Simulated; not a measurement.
# Charge states of H_i in BaH₂

An H interstitial, placed in a void with 4 neighbours (H_i) in BaH₂ (Pnma), in a supercell of 96 atoms, by PBEsol. Zero on the horizontal axis is the valence edge.

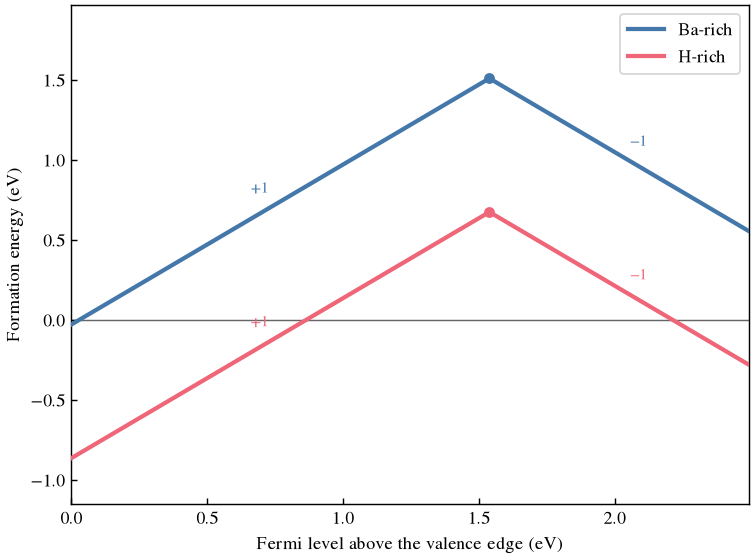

As the Fermi level rises through the gap, the lowest state goes +1 → −1. The transition level is ε(+1/−1) = 1.54 eV above the valence edge. 0 is never the lowest state: the defect goes from +1 straight to −1, which is called negative-U behaviour. Going from Ba-rich to H-rich conditions lowers all formation energies by 0.84 eV and leaves the transition levels where they are. Under Ba-rich and H-rich conditions the energy falls below zero for some positions of the Fermi level, where the crystal would take up the defect by itself. Compounds other than the host aren't considered in these limits. Charge states from +1 to −1 were run. Only this site was run; in some charge states another one may be lower. Charged states carry corrections for the periodic images and the potential's zero, of up to 0.16 eV. The gap of 2.49 eV is that of PBEsol, which is as a rule too small; with a hybrid functional levels can move by several tenths of an eV too.

Values given without a source come from calculations.

Measured cost of this study's runs, whether or not they are used above, all on 4 threads of Intel Xeon 6975P-C (Granite Rapids), shared host:

| run | level | formula | atoms | charge | k-mesh | cutoff | runs | wall time |
| --- | --- | --- | --- | --- | --- | --- | --- | --- |
| SCF | PBEsol | BaH2 | 12 | 0 | 4×7×4 | 420 eV | 1 | 1.7 s |
| SCF | PBEsol | BaH2 | 96 | 0 | 1×1×1 | 420 eV | 1 | 4.3 s |
| relaxation of atoms | PBEsol | BaH2 | 96 | 0 | 1×1×1 | 420 eV | 2 | 12 to 39 s each |
| relaxation of atoms | PBEsol | Ba32H65 | 97 | -1 | 1×1×1 | 420 eV | 1 | 48 s |
| relaxation of atoms | PBEsol, spin-polarised | Ba32H65 | 97 | 0 | 1×1×1 | 420 eV | 1 | 2.7 min |
| relaxation of atoms | PBEsol | Ba32H65 | 97 | +1 | 1×1×1 | 420 eV | 1 | 3.5 min |
| relaxation of atoms | PBEsol | BaH2 | 24 | 0 | 2×1×2 | 420 eV | 1 | 3.9 s |
| SCF and bands | PBEsol | BaH2 | 12 | 0 | 4×7×4 | 420 eV | 2 | 21 to 22 s each |
| SCF, from a saved state | PBEsol | Ba32H65 | 97 | -1 | 2×2×2 | 420 eV | 1 | 61 s |
| SCF, from a saved state | PBEsol, spin-polarised | Ba32H65 | 97 | 0 | 2×2×2 | 420 eV | 2 | 2.8 to 2.9 min each |
| SCF and fields at the nuclei, from a saved state | PBEsol, spin-polarised | Ba32H65 | 97 | 0 | 2×2×2 | 420 eV | 1 | 2.8 min |
| SCF, from a saved state | PBEsol | Ba32H65 | 97 | +1 | 2×2×2 | 420 eV | 1 | 59 s |
| SCF | PBEsol | BaH2 | 24 | 0 | 4×2×4 | 420 eV | 1 | 6.1 s |
| place-levels (post-processing) | PBEsol | Ba32H65 | 97 | 0 | – | – | 1 | 0.28 s |

Each time is that of one step. Some steps read the files of earlier runs, which need not all be listed here.
